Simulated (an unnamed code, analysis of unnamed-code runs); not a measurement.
# Preparing BeH2 (Ibam) as a host crystal

Aim: the runs on the perfect crystal BeH2 (Ibam) that a defect calculation needs first.

Method: plane-wave PAW DFT, PBEsol; single point of the host's primitive cell on a dense mesh, in the first sound run; inputs show where later runs differ, in the unnamed code.

## Step 1: Set-up

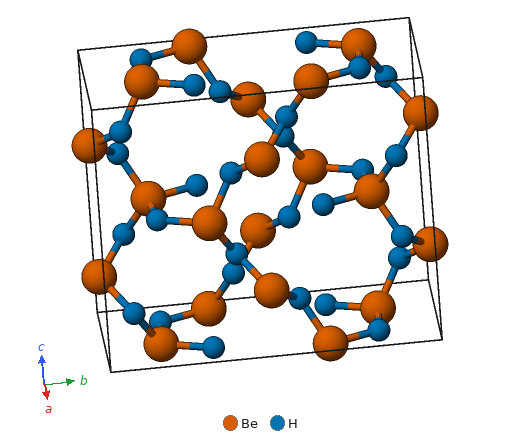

Start, viewed slightly off an axis; beryllium orange, hydrogen blue. This picture shows the conventional cell, with its axes. Some periodic images of atoms are drawn too.

## Step 2: Primitive cell on a dense mesh

A dense mesh gives the host's converged energy, against which the supercell's sampling is tested.

dense/input.yaml

```yaml
crystal:
  lattice:
    - [-1.9966630754, 4.3786797741, 3.7688860799]
    - [1.9966630754, -4.3786797741, 3.7688860799]
    - [1.9966630754, 4.3786797741, -3.7688860799]
  atoms:
    - { symbol: Be, position: [0.25, 0.75, 0.5] }
    - { symbol: Be, position: [0.75, 0.25, 0.5] }
    - { symbol: Be, position: [0.1680935005, 0.6187252705, 0.786818771] }
    - { symbol: Be, position: [0.6680935005, 0.8812747295, 0.54936823] }
    - { symbol: Be, position: [0.3319064995, 0.1187252705, 0.45063177] }
    - { symbol: Be, position: [0.8319064995, 0.3812747295, 0.213181229] }
    - { symbol: H, position: [0.56444467, 0.3946316532, 0.6510856202] }
    - { symbol: H, position: [0.256453967, 0.0866409502, 0.6510856202] }
    - { symbol: H, position: [0.756453967, 0.1053683468, 0.1698130167] }
    - { symbol: H, position: [0.93555533, 0.5866409502, 0.8301869833] }
    - { symbol: H, position: [0.6802708578, 0.2411098285, 0.9213806863] }
    - { symbol: H, position: [0.1802708578, 0.2588901715, 0.4391610293] }
    - { symbol: H, position: [0.3197291422, 0.7588901715, 0.0786193137] }
    - { symbol: H, position: [0.8197291422, 0.7411098285, 0.5608389707] }
    - { symbol: H, position: [0.06444467, 0.4133590498, 0.1698130167] }
    - { symbol: H, position: [0.243546033, 0.8946316532, 0.8301869833] }
    - { symbol: H, position: [0.743546033, 0.9133590498, 0.3489143798] }
    - { symbol: H, position: [0.43555533, 0.6053683468, 0.3489143798] }
basis:
  ecutwfc: 420
  xc_grid: 2
hamiltonian:
  xc: pbesol
kpoints:
  mp_grid: { grid: [8, 8, 8] }
scf:
  occupations: { method: fermi_dirac, width: 0.01 }
  max_iter: 80
```

On the command line:

```console
> dft run input.yaml --threads 4 --pin off --max-ram 7536MiB --backend cpu --events-out ev --progress --plain --runs-dir out
```

Numbers of over 12 decimals in the logs are rounded to 6 here.

Output:

```text
Engine: dft, x86_64-unknown-linux-gnu
Pseudopotentials: kind: paw
Pseudopotential: Be, paw, valence charge 2, recommended cutoff 420 eV (normal), Be.paw
Pseudopotential: H, paw, valence charge 1, recommended cutoff 420 eV (normal), H.paw
Functional definition: PBEsol
  exchange = pbesol_x
  correlation = pbesol_c
Crystal: 18 atoms, lattice volume = 131.802 Å³
Basis set: ecut = 420 eV, 2585 PW (Γ), exchange–correlation on 90×90×90 points (8 copies of the dense FFT grid, shifted against one another)
Bands: 30, of which v1, the nominal top of the filled ones, is band 12 counted from 1 (11 counted from 0)
Symmetry: 8 space group operations
Space group: Ibam (ITA 72), of the structure as read, at distance tolerance 5.1e-5 Å
k-points: 95 of 512
Non-local potential: Be, projectors of the file, l = 0: 2, l = 1: 2, l = 2: 1
Non-local potential: H, projectors of the file, l = 0: 2, l = 1: 1
PAW form: soft (Blöchl's): semilocal exchange-correlation on the pseudo side does not see the compensation charge
PAW frozen core: Be, regenerated for the run's functional, and the local potential with it (the file was generated under x = pbe(κ = 0.804, μ = 0.219515), c = pbe(β = 0.066725))
PAW one-centre angular grid: Be, 110 points (default); XC on 64 Gauss nodes
PAW one-centre angular grid: H, 110 points (default); XC on 64 Gauss nodes
Initial density: superposition of atomic densities (neutral atoms: chi_scale 0, normalization atom), corrected by the library's trained network
Initial wavefunctions: pseudopotential atomic-orbital guess
Functional: x = pbesol(κ = 0.804, μ = 0.123457), c = pbesol(β = 0.046)
SCF iter   1: F=—  HF=-730.552059 eV  |F-HF|=—  |Δ(HF+E_count)|=         —  Δρ=9.38e-3  dr2=7.70e-2  ethr=1.77e-3  ⟨swp⟩=6.7  Hψ=15602  notcnv=0  defer=306
preconditioner: auto → none  [insulator: Δε(μ)=4.806 eV  Ē_g=12.003 eV  σ=0.010 eV  W_gap=1.00  n_scr=16 (ndim 8)  ℏωp=15.8 eV  f_vac=0.000  D(μ)=0.00/eV (n_scr^D=0)  ε∞_Penn≈2.7]
SCF iter   2: F=—  HF=-730.535818 eV  |F-HF|=—  |Δ(HF+E_count)|=   1.62e-2  Δρ=3.65e-3  dr2=1.20e-2  ethr=3.21e-4  ⟨swp⟩=1.1  Hψ=3619  notcnv=0  defer=740
SCF iter   3: F=—  HF=-730.533869 eV  |F-HF|=—  |Δ(HF+E_count)|=   1.95e-3  Δρ=2.33e-4  dr2=7.73e-5  ethr=4.98e-5  ⟨swp⟩=3.0  Hψ=3600  notcnv=0  defer=194
automatic band count: iteration 3 solves 21 bands in place of 30: the levels show a gap, and the empty bands left out lie too high to hold charge; the band table lists the bands solved (type scf.n_extra_bands for more)
SCF iter   4: F=—  HF=-730.533859 eV  |F-HF|=—  |Δ(HF+E_count)|=   9.66e-6  Δρ=8.70e-5  dr2=1.13e-5  ethr=3.22e-7  ⟨swp⟩=2.1  Hψ=2801  notcnv=0  defer=194
SCF iter   5: F=—  HF=-730.533863 eV  |F-HF|=—  |Δ(HF+E_count)|=   3.62e-6  Δρ=1.38e-5  dr2=1.61e-7  ethr=4.70e-8  ⟨swp⟩=2.2  Hψ=2789  notcnv=0  defer=194
SCF iter   6: F=-730.533863 eV  HF=-730.533863 eV  |F-HF|=5.84e-9  |Δ(HF+E_count)|=   3.38e-7  Δρ=1.55e-6  dr2=2.58e-9  ethr=5.49e-10  ⟨swp⟩=2.0  Hψ=3515  notcnv=0
SCF 1 converged in 6 iterations: F = -730.533863 eV  dr2 = 2.58e-9
  greatest PAW one-centre occupation: 0.373 electrons in one spin orbital (limit 2), on the Be atom at site 1 (counted from 0), in its partial waves of l = 0
SCF converged after 6 iterations
Free energy (F): -730.533863 eV
Harris-Foulkes:  -730.533863 eV  (|F-HF|=5.84e-9)
Internal energy: -730.533863 eV  (E = F + TS)
E sigma→0 (E₀):  -730.533863 eV
Fermi energy:    1.486014 eV
--- Per-component energies (eV) ---
  E_band       = -83.680366
  E_kinetic    = 283.709103
  E_local      = -253.953379  (includes V_loc(G=0)·N_el)
  E_nonlocal   = 46.232322
  E_hartree    = 57.606561
  E_xc         = -220.590418
  E_vxc        = -258.783199  (∫ρ·V_xc dr)
  E_paw        = -349.595889  (= ΣΔE_a)
  E_vpaw       = -16.083001  (= ΣTr[D̂ρ^β])
  E_aug_tail   = -0.015595  (compensation charges beyond the density's cutoff)
  E_ewald      = -293.983756
  E_core_change = 0.057188  (= ΣΔE_core)
  E_smearing   = -0.000000  (= −TS)
  E_closure    = -0.000000  (closes the sum)
  Σ components = -730.533863   (vs F -730.533863, Δ=0.00e0)
```

The job ended after 0.94 s (4 threads of AMD EPYC 9R45, shared host; peak memory 0.69 GiB).

In the SCF lines HF is the Harris–Foulkes energy and dr2 the Hartree energy of the density residual, in eV; the loop may stop once dr2 is under the threshold and the program's other checks hold. Hψ counts applications of the Hamiltonian.

## Step 3: Self-consistent run

This step: plane-wave PAW DFT, PBEsol; single point of the defect-free supercell, a test of its k-points (unnamed code).

System of this step: BeH2 (Ibam). The cell holds 108 atoms: 36 Be and 72 H. Cell: a = 11.852 Å, b = 9.625 Å, c = 7.538 Å, α = 90.0°, β = 90.0°, γ = 66.9°.

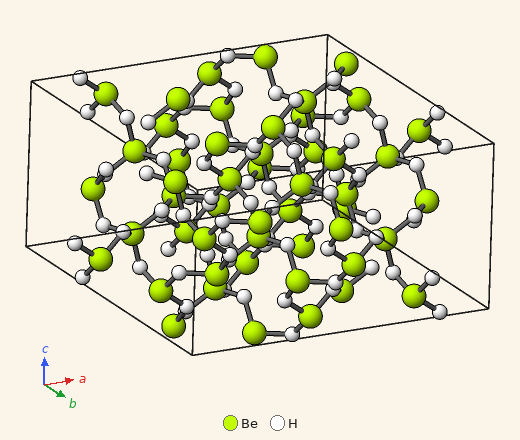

The cell of this step (beryllium green, hydrogen white). Some periodic images of atoms are drawn too.

pristine.sampling/input.yaml

```yaml
crystal:
  lattice:
    - [7.9866523016, 8.7573595481, 0.0]
    - [-3.9933261508, 8.7573595481, 0.0]
    - [0.0, 0.0, 7.5377721599]
  atoms:
    - { symbol: Be, position: [0.1666666667, 0.3333333333, 0.75] }
    - { symbol: Be, position: [0.1666666667, 0.8333333333, 0.25] }
    - { symbol: Be, position: [0.5, 0.0, 0.75] }
    - { symbol: Be, position: [0.5, 0.5, 0.25] }
    - { symbol: Be, position: [0.8333333333, 0.1666666667, 0.25] }
    - { symbol: Be, position: [0.8333333333, 0.6666666667, 0.75] }
    - { symbol: Be, position: [0.1666666667, 0.3333333333, 0.25] }
    - { symbol: Be, position: [0.1666666667, 0.8333333333, 0.75] }
    - { symbol: Be, position: [0.5, 0.0, 0.25] }
    - { symbol: Be, position: [0.5, 0.5, 0.75] }
    - { symbol: Be, position: [0.8333333333, 0.1666666667, 0.75] }
    - { symbol: Be, position: [0.8333333333, 0.6666666667, 0.25] }
    - { symbol: Be, position: [0.2622729236, 0.4058205769, 0.5] }
    - { symbol: Be, position: [0.2622729236, 0.9058205769, 0.0] }
    - { symbol: Be, position: [0.595606257, 0.0724872435, 0.5] }
    - { symbol: Be, position: [0.595606257, 0.5724872435, 0.0] }
    - { symbol: Be, position: [0.9289395903, 0.2391539102, 0.0] }
    - { symbol: Be, position: [0.9289395903, 0.7391539102, 0.5] }
    - { symbol: Be, position: [0.1831227434, 0.4849707571, 0.0] }
    - { symbol: Be, position: [0.1831227434, 0.9849707571, 0.5] }
    - { symbol: Be, position: [0.5164560767, 0.1516374238, 0.0] }
    - { symbol: Be, position: [0.5164560767, 0.6516374238, 0.5] }
    - { symbol: Be, position: [0.84978941, 0.3183040905, 0.5] }
    - { symbol: Be, position: [0.84978941, 0.8183040905, 0.0] }
    - { symbol: Be, position: [0.15021059, 0.1816959095, 0.0] }
    - { symbol: Be, position: [0.15021059, 0.6816959095, 0.5] }
    - { symbol: Be, position: [0.4835439233, 0.3483625762, 0.5] }
    - { symbol: Be, position: [0.4835439233, 0.8483625762, 0.0] }
    - { symbol: Be, position: [0.8168772566, 0.0150292429, 0.5] }
    - { symbol: Be, position: [0.8168772566, 0.5150292429, 0.0] }
[... 72 atom lines left out ...]
    - { symbol: H, position: [0.1163047933, 0.4732458882, 0.8460046485] }
    - { symbol: H, position: [0.1163047933, 0.9732458882, 0.3460046485] }
    - { symbol: H, position: [0.4496381266, 0.1399125549, 0.8460046485] }
    - { symbol: H, position: [0.4496381266, 0.6399125549, 0.3460046485] }
    - { symbol: H, position: [0.7829714599, 0.3065792216, 0.3460046485] }
    - { symbol: H, position: [0.7829714599, 0.8065792216, 0.8460046485] }
basis:
  ecutwfc: 420
  xc_grid: 2
hamiltonian:
  xc: pbesol
kpoints:
  mp_grid: { grid: [1, 1, 1] }
scf:
  occupations: { method: fermi_dirac, width: 0.01 }
  max_iter: 80
```

Output:

```text
[...]
Crystal: 108 atoms, lattice volume = 790.810 Å³
Basis set: ecut = 420 eV, 15479 PW (Γ), exchange–correlation on 160×144×108 points (8 copies of the dense FFT grid, shifted against one another)
Bands: 180, of which v1, the nominal top of the filled ones, is band 72 counted from 1 (71 counted from 0)
Symmetry: 24 space group operations
[...]
k-points: 1
[...]
SCF iter   1: F=—  HF=-4382.968744 eV  |F-HF|=—  |Δ(HF+E_count)|=         —  Δρ=9.08e-3  dr2=4.33e-1  ethr=1.77e-3  ⟨swp⟩=9.0  Hψ=1222  notcnv=0  defer=7
[...]
SCF iter   6: F=-4382.872584 eV  HF=-4382.872584 eV  |F-HF|=1.17e-8  |Δ(HF+E_count)|=   7.37e-7  Δρ=1.39e-6  dr2=2.49e-8  ethr=3.06e-10  ⟨swp⟩=1.0  Hψ=236  notcnv=0
SCF 1 converged in 6 iterations: F = -4382.872584 eV  dr2 = 2.49e-8
[...]
SCF converged after 6 iterations
Free energy (F): -4382.872584 eV
[...]
Internal energy: -4382.872584 eV  (E = F + TS)
E sigma→0 (E₀):  -4382.872584 eV
Fermi energy:    1.468232 eV
[...]
```

Run time: 0.87 s. Hardware: 4 threads; peak memory 0.82 GiB.

Numbers from this step:

| Property | Result |
| --- | --- |
| energy over dense mesh | 0.003061 eV/atom |

(Continued in part 2 of 3.)

[Logs are printed without paths, hosts, clocks, repeated set-up lines and the standing remarks that a program may print on its own settings, such as how far it seeks lower states.]

[Hosts, paths, dates, database ids (printed as entryN), source tags and the programs' standing remarks are cut or masked in the printed files.]

[Runs of the host that timed out are not shown.]

[For some hosts the program warned that the k-mesh of the response run may be too coarse for force constants and the static dielectric constant; such warnings are not always shown.]
